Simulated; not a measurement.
# WS$_{2}$: what the fields show

The calculation's input:

```
crystal:
  lattice:
    - [3.18, 0.0, 0.0]
    - [-1.59, 2.75396078, 0.0]
    - [0.0, 0.0, 12.5]
  atoms:
    - { symbol: W, position: [0.3333333333333333, 0.6666666666666666, 0.25] }
    - { symbol: W, position: [0.6666666666666666, 0.3333333333333333, 0.75] }
    - { symbol: S, position: [0.3333333333333333, 0.6666666666666666, 0.625] }
    - { symbol: S, position: [0.6666666666666666, 0.3333333333333333, 0.125] }
    - { symbol: S, position: [0.3333333333333333, 0.6666666666666666, 0.875] }
    - { symbol: S, position: [0.6666666666666666, 0.3333333333333333, 0.375] }
basis:
  ecutwfc: 450.0
kpoints:
  mp_grid:
    grid: [10, 10, 3]
hamiltonian:
  xc: pbe
scf:
  occupations:
    method: fermi_dirac
    width: 0.05
relax:
  cell:
    fix: [c, angles]
output:
  write_density: true
  write_potential: true
  volumetric_format: npy
  elf: true
```

Command:

```sh
python vcrelax.py
```

Below, planes, directions and counts refer to the conventional cell (a = 3.19 Å, b = 3.19 Å, c = 12.50 Å, α = 90.00°, β = 90.00°, γ = 120.00°).

The fields are those of the relaxed geometry.

Space group P6₃/mmc.

These are results of an electronic-structure code, DFT PBE, plane waves, PAW, not measurements.

The density is the valence pseudo-density of a PAW calculation; it isn't the true density close to the nuclei.

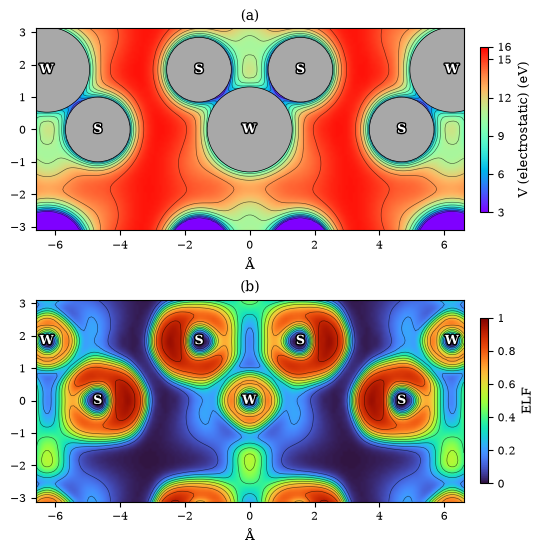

Figure 1. (a) electrostatic potential (local pseudopotential plus Hartree) felt by an electron; (b) ELF on the (110) plane of the conventional cell. Grey discs cover the atomic cores in the potential map.

Q: Read the bonding off the picture.

A:
- Atoms in the plane: W and S.
- W–S (2.42 Å): the ELF peaks at about 0.85 in the valence shell of S, 0.8 Å from its nucleus, and is about 0.50 at the midpoint.
- The features right at W lie inside the PAW spheres, where the map follows smoothed inner orbitals and isn't to be read closely.
- Outside the cores the potential energy rises away from the atoms and is highest about 1.9 Å from the nearest atoms; its zero is arbitrary.

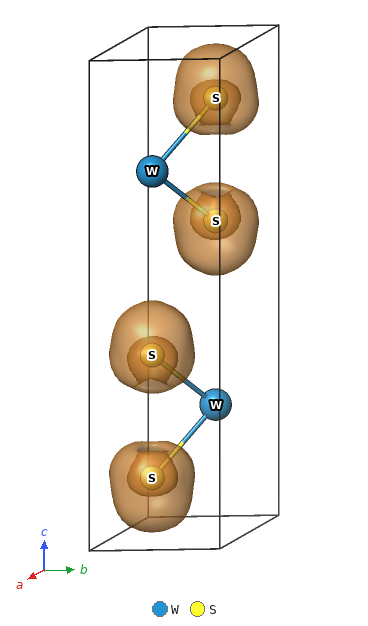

Figure 2. Isosurface of the ELF at 0.75 (orange), seen slightly off an axis. Only the valence region is drawn (cores and ρ < 0.01 e/Å³ removed). Sticks mark near contacts.

Q: Describe the localisation domains.

A: The ELF exceeds this value in four regions wrapped around S (the valence shell of each), counted in one cell of 6 atoms. Regions shared between cells count once.

Cost: the run behind this (6 atoms in its input) needed 58 s (wall time) on one thread of Arm Neoverse V2. The host was shared, so the time is rough. The program was a development build.
